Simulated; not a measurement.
# CH₂ClNOSi: a spread of methods and bases, part 2 of 2

Gaussian basis; the settings change from run to run. Earlier steps stand in the parts before.

### Step 7. wB97X-V/def2-mTZVPP

This run has multiplicity 3, restricted open-shell orbitals, atoms shaken by 0.15 Å.

in.yaml reads:

```yaml
crystal:
  periodic: [false, false, false]
  atoms:
    - {symbol: O, position_ang: [-0.646070, -0.892479, 1.613022]}
    - {symbol: Si, position_ang: [0.417649, -0.626790, 0.392571]}
    - {symbol: N, position_ang: [-0.312598, -0.489161, -1.332453]}
    - {symbol: C, position_ang: [0.134660, 0.751681, -0.741907]}
    - {symbol: Cl, position_ang: [0.096813, 2.415606, -1.682338]}
    - {symbol: H, position_ang: [-1.459422, -0.498909, 1.534869]}
    - {symbol: H, position_ang: [1.332852, -1.259869, 0.460320]}
basis:
  gaussian: {orbitals: def2-mTZVPP}
magnetization: {spin_polarized: false, initial_magnetization: 2}
hamiltonian: {xc: {name: wB97X-V}}
output: {forces: true}
```

On the command line:

```bash
$ dft run in.yaml --threads 2 --pin off --events-out ev --progress --plain --max-ram 4352MiB
```

What it wrote (excerpt; [...] marks lines left out):

```text
Functional definition: wB97X-V
  name "wB97X-V"
  cite "Mardirossian & Head-Gordon, Phys. Chem. Chem. Phys. 16, 9904 (2014) doi:10.1039/C3CP54374A"
  cite "Becke, J. Chem. Phys. 107, 8554 (1997) doi:10.1063/1.475007"
  cite "Vydrov & Van Voorhis, J. Chem. Phys. 133, 244103 (2010) doi:10.1063/1.3521275"
[...]
      + integral(e_c_pw_opposite_spin*poly(b97_u_opposite, cos0, cos1)) + vv10(b, c)
1111 factors; their error is unknown
327 factors; integrals over basis functions are off by at most 1.1e-5 eV
[...]
mean field -24997.58177455 eV, -918.6441862453 hartree, gradient 2.4e-5 eV, S^2 2.000000; 4 other end points of the search recorded, 0 dependent functions left out
[...]
reference -24997.58177313 eV, -918.6441861930 hartree; 28, 26 occupied and 103, 105 virtual orbitals, 1111 factors
Total energy: -24997.58177313 eV, -918.6441861930 hartree
Atom 0 at    -0.646070    -0.892479     1.613022 Å, force     4.108819    -1.527655     0.005862 eV/Å
Atom 1 at     0.417649    -0.626790     0.392571 Å, force   -14.239862     8.597499    -2.412702 eV/Å
Atom 2 at    -0.312598    -0.489161    -1.332453 Å, force     1.844753     2.660616     2.949335 eV/Å
Atom 3 at     0.134660     0.751681    -0.741907 Å, force    -2.011856     0.089379    -3.582602 eV/Å
Atom 4 at     0.096813     2.415606    -1.682338 Å, force     0.497373    -2.498137     1.784751 eV/Å
Atom 5 at    -1.459422    -0.498909     1.534869 Å, force    -3.282486     1.632290    -0.282715 eV/Å
Atom 6 at     1.332852    -1.259869     0.460320 Å, force    13.083259    -8.953992     1.538071 eV/Å
Dipole moment:     0.095346    -0.296430     0.595766 e Å
```

Run time: 29 s. Hardware: 2 threads of Intel Xeon at 2.60GHz, shared host; peak memory 0.78 GiB.

Largest force 16.808 eV/Å, dipole 3.23 D.

### Step 8. SPW92/ANO-RCC-VTZP

This run has multiplicity 3.

in.yaml reads:

```yaml
crystal:
  periodic: [false, false, false]
  atoms:
    - {symbol: O, position_ang: [-0.554891, -0.830670, 1.530237]}
    - {symbol: Si, position_ang: [0.397610, -0.493683, 0.260464]}
    - {symbol: N, position_ang: [-0.257715, -0.286877, -1.371264]}
    - {symbol: C, position_ang: [0.158152, 0.821876, -0.890582]}
    - {symbol: Cl, position_ang: [0.093053, 2.379513, -1.611326]}
    - {symbol: H, position_ang: [-1.443767, -0.469446, 1.550445]}
    - {symbol: H, position_ang: [1.668658, -1.188812, 0.486127]}
basis:
  gaussian: {orbitals: ANO-RCC-VTZP}
magnetization: {spin_polarized: true, initial_magnetization: 2}
hamiltonian: {xc: {name: SPW92}}
output: {forces: true}
```

Same command.

What it wrote (excerpt; [...] marks lines left out):

```text
Functional definition: SPW92
  name "SPW92"
  cite "Dirac, Proc. Camb. Phil. Soc. 26, 376 (1930) doi:10.1017/S0305004100016108"
  cite "Slater, Phys. Rev. 81, 385 (1951) doi:10.1103/PhysRev.81.385"
  cite "Perdew & Wang, Phys. Rev. B 45, 13244 (1992) doi:10.1103/PhysRevB.45.13244"
[...]
1432 factors; their error is unknown
[...]
mean field -24955.48132035 eV, -917.0970230901 hartree, gradient 3.1e-5 eV, S^2 2.004235; 5 other end points of the search recorded, 0 dependent functions left out
[...]
reference -24955.48138439 eV, -917.0970254436 hartree; 28, 26 occupied and 158, 160 virtual orbitals, 1432 factors
Total energy: -24955.48138439 eV, -917.0970254436 hartree
Relativity: scalar
Atom 0 at    -0.554891    -0.830670     1.530237 Å, force     0.803679    -0.172044    -0.069480 eV/Å
Atom 1 at     0.397610    -0.493683     0.260464 Å, force    -0.129206    -1.093224     0.147415 eV/Å
Atom 2 at    -0.257715    -0.286877    -1.371264 Å, force    -0.615570    -3.752902    -0.194481 eV/Å
Atom 3 at     0.158152     0.821876    -0.890582 Å, force    -0.106855     5.057294    -0.622916 eV/Å
Atom 4 at     0.093053     2.379513    -1.611326 Å, force     0.544664    -0.300839     0.672255 eV/Å
Atom 5 at    -1.443767    -0.469446     1.550445 Å, force    -0.655962     0.301015    -0.030432 eV/Å
Atom 6 at     1.668658    -1.188812     0.486127 Å, force     0.159250    -0.039299     0.097638 eV/Å
Dipole moment:    -0.083678    -0.091224     0.435756 e Å
```

Wall time 8 s (2 threads of Intel Xeon at 2.60GHz, shared host); peak memory 0.51 GiB.

Largest force 5.097 eV/Å, dipole 2.18 D, ⟨S²⟩ 2.004.

### Step 9. B2GP-PLYP/STO-3G

Set apart from the defaults: unrestricted orbitals, coordinates scaled by 1.25.

in.yaml reads:

```yaml
crystal:
  periodic: [false, false, false]
  atoms:
    - {symbol: O, position_ang: [-0.693614, -1.038338, 1.912796]}
    - {symbol: Si, position_ang: [0.497012, -0.617104, 0.325581]}
    - {symbol: N, position_ang: [-0.322144, -0.358597, -1.714080]}
    - {symbol: C, position_ang: [0.197690, 1.027345, -1.113227]}
    - {symbol: Cl, position_ang: [0.116316, 2.974391, -2.014157]}
    - {symbol: H, position_ang: [-1.804709, -0.586807, 1.938057]}
    - {symbol: H, position_ang: [2.085822, -1.486015, 0.607658]}
basis:
  gaussian: {orbitals: STO-3G}
magnetization: {spin_polarized: true, initial_magnetization: 0}
hamiltonian: {xc: {name: B2GP-PLYP}}
```

Launched as before.

What it wrote (excerpt; [...] marks lines left out):

```text
Functional definition: B2GP-PLYP
  name "B2GP-PLYP"
  cite "Karton, Tarnopolsky, Lamère, Schatz & Martin, J. Phys. Chem. A 112, 12868 (2008) doi:10.1021/jp801805p"
  cite "Becke, Phys. Rev. A 38, 3098 (1988) doi:10.1103/PhysRevA.38.3098"
  cite "Lee, Yang & Parr, Phys. Rev. B 37, 785 (1988) doi:10.1103/PhysRevB.37.785"
[...]
428 factors; integrals over basis functions are off by at most 3.5e-5 eV
[...]
mean field -24686.96749847 eV, -907.2293221413 hartree, gradient 2.2e-6 eV, S^2 1.421837; 10 other end points of the search recorded, 0 dependent functions left out
13 core orbitals not correlated: weight in the atoms' cores, before any rotation towards them, 1.000 or more for the frozen orbitals, at most 0.000 for the correlated occupied ones
reference -24686.96759070 eV, -907.2293255305 hartree; 14, 14 occupied and 8, 8 virtual orbitals, 428 factors
second order -7.59021862 eV of doubles, -0.00000000 eV of singles
Total energy: -24689.70006940 eV, -907.3297422707 hartree
```

Run time: 4.7 s. Hardware: 2 threads of Intel Xeon at 2.60GHz, shared host.

⟨S²⟩ 1.422. The spin excess of 1.42 shows a contaminated determinant.

### Step 10. revPBE0/def2-SVP

This run has charge +1, multiplicity 2, D4 dispersion.

in.yaml reads:

```yaml
crystal:
  periodic: [false, false, false]
  atoms:
    - {symbol: O, position_ang: [-0.554891, -0.830670, 1.530237]}
    - {symbol: Si, position_ang: [0.397610, -0.493683, 0.260464]}
    - {symbol: N, position_ang: [-0.257715, -0.286877, -1.371264]}
    - {symbol: C, position_ang: [0.158152, 0.821876, -0.890582]}
    - {symbol: Cl, position_ang: [0.093053, 2.379513, -1.611326]}
    - {symbol: H, position_ang: [-1.443767, -0.469446, 1.550445]}
    - {symbol: H, position_ang: [1.668658, -1.188812, 0.486127]}
basis:
  gaussian: {orbitals: def2-SVP}
total_charge: 1
magnetization: {spin_polarized: true, initial_magnetization: 1}
hamiltonian: {xc: {name: revPBE0}, dispersion: d4}
output: {forces: true}
```

Same command.

What it wrote (excerpt; [...] marks lines left out):

```text
Functional definition: revPBE0
  name "revPBE0"
  cite "Zhang & Yang, Phys. Rev. Lett. 80, 890 (1998) doi:10.1103/PhysRevLett.80.890"
  cite "Adamo & Barone, J. Chem. Phys. 110, 6158 (1999) doi:10.1063/1.478522"
  cite "Perdew, Burke & Ernzerhof, Phys. Rev. Lett. 77, 3865 (1996) doi:10.1103/PhysRevLett.77.3865"
[...]
845 factors; integrals over basis functions are off by at most 9.3e-4 eV
[...]
mean field -24981.51541420 eV, -918.0537583926 hartree, gradient 4.4e-5 eV, S^2 0.756671; 0 other end points of the search recorded, 0 dependent functions left out
[...]
reference -24981.51544085 eV, -918.0537593717 hartree; 27, 26 occupied and 61, 62 virtual orbitals, 845 factors
Total energy: -24981.88979365 eV, -918.0675165836 hartree
Atom 0 at    -0.554891    -0.830670     1.530237 Å, force     0.468374     0.497053    -0.749804 eV/Å
Atom 1 at     0.397610    -0.493683     0.260464 Å, force     0.813835    -3.654175     3.448477 eV/Å
Atom 2 at    -0.257715    -0.286877    -1.371264 Å, force     0.715938     1.372967     1.043086 eV/Å
Atom 3 at     0.158152     0.821876    -0.890582 Å, force    -1.925588     2.541247    -5.109623 eV/Å
Atom 4 at     0.093053     2.379513    -1.611326 Å, force     0.426990    -0.992926     1.223034 eV/Å
Atom 5 at    -1.443767    -0.469446     1.550445 Å, force    -0.609810     0.009014     0.316093 eV/Å
Atom 6 at     1.668658    -1.188812     0.486127 Å, force     0.110262     0.226819    -0.171263 eV/Å
Dipole moment:    -0.014509    -0.105735     0.216985 e Å
```

Run time: 3 s. Hardware: 2 threads of Intel Xeon at 2.60GHz, shared host.

Largest force 6.023 eV/Å, ⟨S²⟩ 0.757.

### Step 11. All runs side by side

| level | charge | multiplicity | geometry | functions | energy (eV) | time |
| --- | --- | --- | --- | --- | --- | --- |
| PBEsol/cc-pVTZ-DK | 0 | 1 | shaken, point charge | 186 | -24929.773 | 3.6 s |
| r2SCAN50/6-31G | 1 | 2 | shaken | 57 | -24981.970 | 8.5 s |
| wB97/def2-SVPD | 0 | 1 | relaxed, point charge | 130 | -24996.158 | 20 s |
| PBE/aug-pcseg-2 | 0 | 1 | relaxed | 284 | -24995.710 | 6 s |
| r2SCAN/aug-cc-pVTZ | 0 | 1 | relaxed | 284 | -25005.605 | 8 s |
| wB97X-V/def2-mTZVPP | 0 | 3 | shaken | 131 | -24997.582 | 29 s |
| SPW92/ANO-RCC-VTZP | 0 | 3 | relaxed | 186 | -24955.481 | 8 s |
| B2GP-PLYP/STO-3G | 0 | 1 | scaled | 35 | -24689.700 | 4.7 s |
| revPBE0/def2-SVP | 1 | 2 | relaxed | 88 | -24981.890 | 3 s |

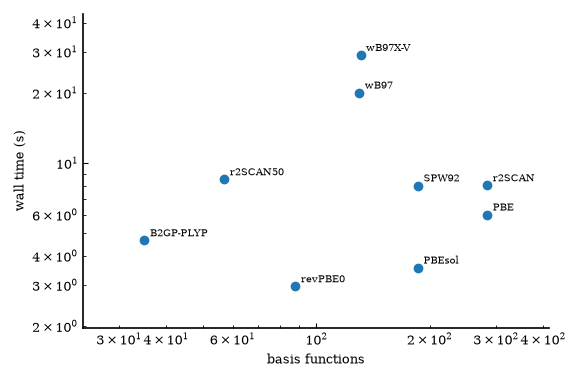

Wall time against the number of basis functions (shared host).

### Step 12. What came out

This closing draws on all 2 parts.

| quantity | value |
| --- | --- |
| runs | 9 |
| quickest | revPBE0/def2-SVP, 3 s |
| slowest | wB97X-V/def2-mTZVPP, 29 s |
| spread of total energies, same state and geometry | 9.9 eV |

In words: wB97X-V/def2-mTZVPP took 10 times as long as revPBE0/def2-SVP. The jobs differ in tasks and options as well as level. Total energies at one charge and spin differ by 10 eV between levels, so only differences within one level mean anything. At the PBE0-D4/def2-TZVP geometry and in the same state, runs without warnings or point charges leave forces up to 1.00 eV/Å (PBE/aug-pcseg-2).
